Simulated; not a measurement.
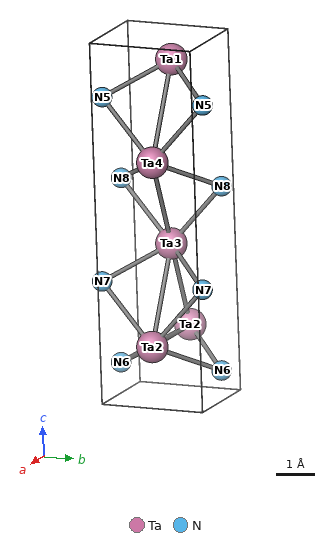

The structure (ball-and-stick view of the cell of the calculation, seen slightly off an axis; atoms are numbered from 1 in the order of the input). An atom can appear more than once, as a periodic image.

## Single-point calculation of TaN

TaN (Pm, 8 atoms in the cell), computed with DFT LDA, scalar-relativistic, plane waves, PAW, PAW set soft_1, no spin polarisation.

The structure derives from an entry of the Crystallography Open Database. Figures and captions count atoms from 1; the log counts them from 0 in places.

## The input
```yaml
crystal:
  lattice:
    - [1.453278144, -2.5171515829, 0.0]
    - [0.0, 0.0, -2.8514389807]
    - [9.2040949119, 4.1952526381, 0.0]
  atoms:
    - { symbol: Ta, position: [0.1944388889, 0.5, 0.9166833333] }
    - { symbol: Ta, position: [-0.0555611111, 0.5, 0.1666833333] }
    - { symbol: Ta, position: [0.3611055556, 0.5, 0.4166833333] }
    - { symbol: Ta, position: [-0.2222277778, 0.5, 0.6666833333] }
    - { symbol: "N", position: [-0.2777833333, 0.0, 0.83335] }
    - { symbol: "N", position: [0.4722166667, 0.0, 0.08335] }
    - { symbol: "N", position: [-0.1111166667, 0.0, 0.33335] }
    - { symbol: "N", position: [0.30555, 0.0, 0.58335] }
basis:
  ecutwfc: 520.0
kpoints:
  mp_grid: { grid: [15, 15, 5] }
hamiltonian:
  xc: lda
  pseudopotentials: { kind: paw, paw: { folder: soft_1 } }
scf:
  occupations: { method: gaussian, width: 0.15 }
output:
  forces: true
  stress: true
  eigenvalues: true
  write_density: true
  write_potential: true
  elf: true
  volumetric_format: npy
```

Launch command:
```bash
dft run input.yaml --threads 2 --pin off --max-ram 4096MiB --backend cpu --events-out ev --progress --plain --runs-dir out
```

## The program's output
```
Warning: [file] the record states the generating functional pbe (its physics header spells it `PBE`), which answers neither for hamiltonian.xc's functional nor for the lda family's — results may be inconsistent (PPs are generated against a specific XC)
Warning: [file] the record states the generating functional pbe (its physics header spells it `PBE`), which answers neither for hamiltonian.xc's functional nor for the lda family's — results may be inconsistent (PPs are generated against a specific XC)
Engine: dft, aarch64-unknown-linux-gnu
Pseudopotentials: kind: paw
Pseudopotential: Ta, paw, valence charge 13, recommended cutoff 420 eV (normal), [file]
Pseudopotential: N, paw, valence charge 5, recommended cutoff 420 eV (normal), [file]
Functional definition: SPW92
  exchange = slater_x
  correlation = pw_c
Crystal: 8 atoms, lattice volume = 83.447 Å³
Basis set: ecut = 520 eV, 2263 PW (Γ)
Bands: 44, of which v1, the nominal top of the filled ones, is band 36 counted from 1 (35 counted from 0)
Symmetry: 2 space group operations
Space group: Pm (ITA 6), of the structure as read, at distance tolerance 4.4e-5 Å
k-points: 304 of 1125 (time reversal used)
Non-local potential: Ta, projectors of the file, l = 0: 3, l = 1: 2, l = 2: 2, l = 3: 1
Non-local potential: N, projectors of the file, l = 0: 2, l = 1: 2, l = 2: 1
PAW form: soft (Blöchl's): semilocal exchange-correlation on the pseudo side does not see the compensation charge
PAW frozen core: Ta, regenerated for the run's functional, and the local potential with it (the file was generated under x = pbe(κ = 0.804, μ = 0.2195149727645171), c = pbe(β = 0.06672455060314922))
PAW frozen core: N, regenerated for the run's functional, and the local potential with it (the file was generated under x = pbe(κ = 0.804, μ = 0.2195149727645171), c = pbe(β = 0.06672455060314922))
PAW one-centre angular grid: Ta, 590 points (default); XC on 64 Gauss nodes
PAW one-centre angular grid: N, 110 points (default); XC on 64 Gauss nodes
Initial density: superposition of atomic densities (chi_scale 0.1, normalization cell, long waves kept (reshape's long-wave potential 0.00 eV rms))
Initial wavefunctions: pseudopotential atomic-orbital guess
Functional: x = slater, c = lda
SCF iter   1: F=—  HF=-40238.061975 eV  |F-HF|=—  |Δ(HF+E_count)|=         —  Δρ=4.95e-2  dr2=1.47e0  ethr=3.10e-3  ⟨swp⟩=4.3  Hψ=51137  notcnv=0
preconditioner: auto → Kerker (q_TF=auto, 2.662 Å⁻¹)  [metal: Δε(μ)=0.001 eV  Ē_g=9.769 eV  σ=0.150 eV  W_gap=0.00  n_scr=28 (ndim 8)  ℏωp=25.7 eV  f_vac=0.000  D(μ)=1.58/eV (n_scr^D=4)]
SCF iter   2: F=—  HF=-40237.924265 eV  |F-HF|=—  |Δ(HF+E_count)|=   1.38e-1  Δρ=2.97e-2  dr2=5.18e-1  ethr=2.04e-3  ⟨swp⟩=1.2  Hψ=15861  notcnv=0  defer=35
SCF iter   3: F=—  HF=-40237.854032 eV  |F-HF|=—  |Δ(HF+E_count)|=   7.02e-2  Δρ=8.56e-3  dr2=7.25e-2  ethr=7.19e-4  ⟨swp⟩=2.3  Hψ=17454  notcnv=0  defer=35
SCF iter   4: F=—  HF=-40237.838682 eV  |F-HF|=—  |Δ(HF+E_count)|=   1.54e-2  Δρ=2.07e-3  dr2=5.55e-3  ethr=1.01e-4  ⟨swp⟩=2.0  Hψ=18544  notcnv=0  defer=172
SCF iter   5: F=—  HF=-40237.837726 eV  |F-HF|=—  |Δ(HF+E_count)|=   9.56e-4  Δρ=4.28e-4  dr2=3.00e-4  ethr=7.71e-6  ⟨swp⟩=2.5  Hψ=17753  notcnv=0  defer=206
SCF iter   6: F=—  HF=-40237.837694 eV  |F-HF|=—  |Δ(HF+E_count)|=   3.18e-5  Δρ=1.43e-4  dr2=6.69e-5  ethr=4.17e-7  ⟨swp⟩=2.4  Hψ=17719  notcnv=0  defer=238
SCF iter   7: F=—  HF=-40237.837684 eV  |F-HF|=—  |Δ(HF+E_count)|=   1.01e-5  Δρ=7.66e-5  dr2=1.19e-5  ethr=9.29e-8  ⟨swp⟩=2.0  Hψ=18104  notcnv=0  defer=692
SCF iter   8: F=—  HF=-40237.837682 eV  |F-HF|=—  |Δ(HF+E_count)|=   1.62e-6  Δρ=3.22e-5  dr2=2.08e-6  ethr=1.65e-8  ⟨swp⟩=2.0  Hψ=18288  notcnv=0  defer=692
SCF iter   9: F=-40237.837682 eV  HF=-40237.837682 eV  |F-HF|=5.34e-8  |Δ(HF+E_count)|=   3.19e-7  Δρ=8.17e-6  dr2=7.88e-8  ethr=1.39e-10  ⟨swp⟩=14.0  Hψ=102166  notcnv=0
SCF 1 converged in 9 iterations: F = -40237.837682 eV  dr2 = 7.88e-8
  greatest PAW one-centre occupation: 0.999 electrons in one spin orbital (limit 2), on the Ta atom at site 2 (counted from 0), in its partial waves of l = 0
```

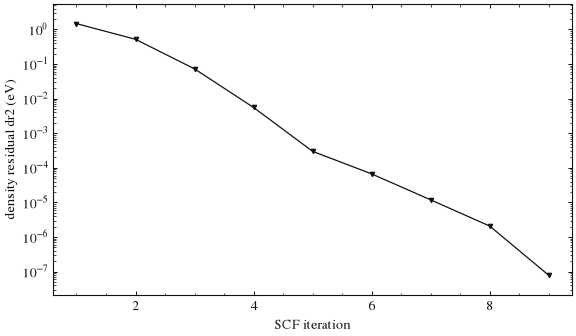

Convergence of the self-consistent field: density residual dr2 against the SCF iteration. The residual falls at every step.

```
SCF converged after 9 iterations
Free energy (F): -40237.837682 eV
Harris-Foulkes:  -40237.837682 eV  (|F-HF|=5.34e-8)
Internal energy: -40237.819183 eV  (E = F + TS)
E sigma→0 (E₀):  -40237.828432 eV
Entropy (-TS):   -0.018499 eV (-2.312 meV/atom)
Fermi energy:    20.781441 eV
--- Per-component energies (eV) ---
  E_band       = -183.793595
  E_kinetic    = 2104.669583
  E_local      = -2286.755139  (includes V_loc(G=0)·N_el)
  E_nonlocal   = 122.134370
  E_hartree    = 818.793303
  E_xc         = -1517.319436
  E_vxc        = -1246.122522  (∫ρ·V_xc dr)
  E_paw        = -32706.807338  (= ΣΔE_a)
  E_vpaw       = -515.310760  (= ΣTr[D̂ρ^β])
  E_aug_tail   = 0.000016  (compensation charges beyond the density's cutoff)
  E_ewald      = -6773.890705
  E_core_change = 1.356164  (= ΣΔE_core)
  E_smearing   = -0.018499  (= −TS)
  E_closure    = -0.000000  (closes the sum)
  Σ components = -40237.837682   (vs F -40237.837682, Δ=0.00e0)
--- Forces (eV/Å), atoms counted from 1 ---
  atom   1  Ta    -0.26208135    -3.51320335     0.00000000
  atom   2  Ta     1.60198874     2.25069500     0.00000000
  atom   3  Ta    -0.10695579    -0.06767561     0.00000000
  atom   4  Ta    -0.11954979     0.13890657     0.00000000
  atom   5  N     -0.57321203    -0.70944897     0.00000000
  atom   6  N     -0.66767735     1.84663557     0.00000000
  atom   7  N      0.12747321     0.02335109     0.00000000
  atom   8  N     -0.00002559     0.03070531     0.00000000
  max |Σ_I F_I| component: 3.99e-5 eV/Å
--- Stress (GPa, compression-positive) ---
        1.466792      15.424998       0.000000
       15.424998       8.126422       0.000000
        0.000000       0.000000      -5.297922
  P = ⅓ Tr σ = 1.4318 GPa (14.318 kbar)
--- Band table (eV; the first three rows and the last of 304) ---
  k-point 0: bands = ["-47.9747", "-47.8098", "-47.6312", "-47.5602", "-15.2241", "-14.5572", "-14.3577", "-14.2462", "-14.2068", "-14.0906", "-14.0475", "-13.9333", "-13.8683", "-13.8309", "-13.7490", "-13.6891", "2.7302", "3.8710", "3.9647", "5.2709", "12.0151", "13.6023", "13.8398", "15.2857", "15.6213", "15.9716", "16.0307", "16.1637", "16.3364", "16.5278", "16.7109", "17.1266", "17.1917", "17.3332", "17.6583", "17.9517", "21.2040", "22.8976", "23.1491", "23.5829", "23.6922", "23.8588", "24.1158", "24.2519"]
  k-point 1: bands = ["-47.9747", "-47.8099", "-47.6310", "-47.5603", "-15.2065", "-14.6597", "-14.2606", "-14.2459", "-14.1897", "-14.0915", "-14.0455", "-13.9320", "-13.8709", "-13.8315", "-13.7599", "-13.7070", "2.7844", "3.5471", "4.3032", "5.1989", "12.0959", "13.1941", "14.2761", "15.3234", "15.5241", "15.9226", "15.9883", "16.0905", "16.3978", "16.6721", "16.7192", "17.0885", "17.1287", "17.3118", "17.6031", "17.9898", "21.2374", "23.0615", "23.2452", "23.5725", "23.7174", "23.8732", "24.1101", "24.1737"]
  k-point 2: bands = ["-47.9747", "-47.8100", "-47.6307", "-47.5605", "-15.1718", "-14.7704", "-14.2454", "-14.2270", "-14.0930", "-14.0794", "-14.0413", "-13.9300", "-13.8764", "-13.8325", "-13.8122", "-13.7214", "2.9332", "3.2364", "4.6538", "5.0050", "12.3101", "12.7673", "14.7930", "15.2339", "15.4139", "15.7738", "15.8690", "16.1980", "16.5020", "16.6230", "16.9010", "16.9666", "17.0865", "17.3030", "17.4773", "18.0451", "21.2794", "23.4263", "23.5596", "23.5639", "23.7685", "23.8764", "23.9748", "24.1396"]
  k-point 303: bands = ["-47.8719", "-47.7100", "-47.5259", "-47.4686", "-15.0319", "-14.9669", "-14.9119", "-14.8799", "-14.7434", "-14.6909", "-14.6690", "-14.5373", "-14.4145", "-14.1390", "-13.9606", "-13.7202", "4.4406", "4.8121", "4.9511", "5.4397", "12.6585", "12.7602", "12.9366", "13.1667", "13.3251", "13.4519", "14.0196", "14.4287", "14.6841", "15.5204", "15.9277", "17.1169", "18.6196", "19.7984", "20.0597", "21.3915", "23.4934", "23.9700", "24.7365", "24.8902", "25.0972", "25.6614", "26.0465", "26.4196"]
```

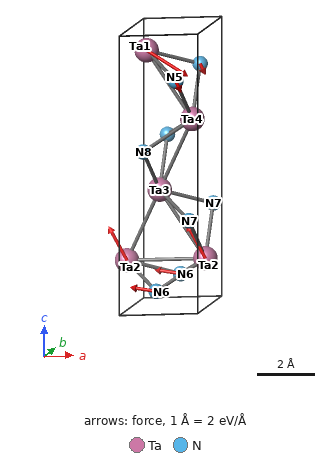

Forces on the atoms as red arrows (ball-and-stick view of the cell of the calculation, seen slightly off an axis; atoms are numbered from 1 in the order of the input); the smallest are left out. The largest act on Ta1 (3.52 eV/Å); Ta2 (2.76 eV/Å); N6 (1.96 eV/Å). The geometry is not a stationary point of this energy.

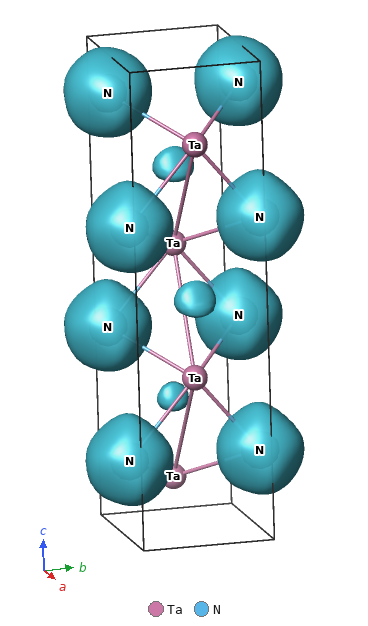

Isosurface of the electron localisation function at 0.6 (cyan), seen slightly off an axis. Core shells and regions of very low density are left out. Sticks mark near contacts. The outline is the cell set on symmetry axes. Profiles from the grid: Ta–N (2.20 Å): the ELF is about 0.20 at the midpoint; a polar contact without a shared pair, in a metal. Ta–Ta (2.56 Å): the ELF is about 0.45 at the midpoint (no shared electron pair). The fields are those of the smooth PAW valence density.

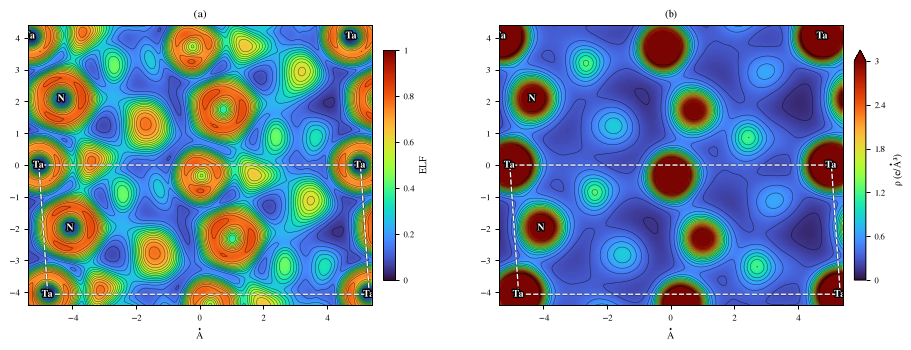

(a) ELF; (b) valence charge density (pseudo) on the (110) plane of the conventional cell. Atoms in the plane: Ta and N. Ta–N (2.20 Å): the density is about 0.58 e/Å³ at the midpoint; the ELF is about 0.20 at the midpoint; no shared pair; the contact is polar. Away from the nuclei the density in this plane falls to 0.1 e/Å³ at its lowest. The strong features right at Ta lie inside the PAW spheres (semicore, d or f shells) and say nothing about bonding.

## Results in brief

```tsv
quantity	value
outcome	converged
space group (tolerance 0.01 Å)	Pm (6)
electrons treated	72
free energy	−40237.8377 eV
Fermi energy	20.781 eV
gap on the k-point mesh	none (metallic)
pressure	1.43 GPa
largest force (length of the vector)	3.523 eV/Å
hardware	2 threads of Arm Neoverse N1, 98 GiB of memory available, shared host
wall time	3.1 min (CPU time 6.1 min)
peak memory	1.1 GiB
```

The program warns: the PAW datasets were made with another functional. Spin–orbit coupling is left out, which matters for Ta.
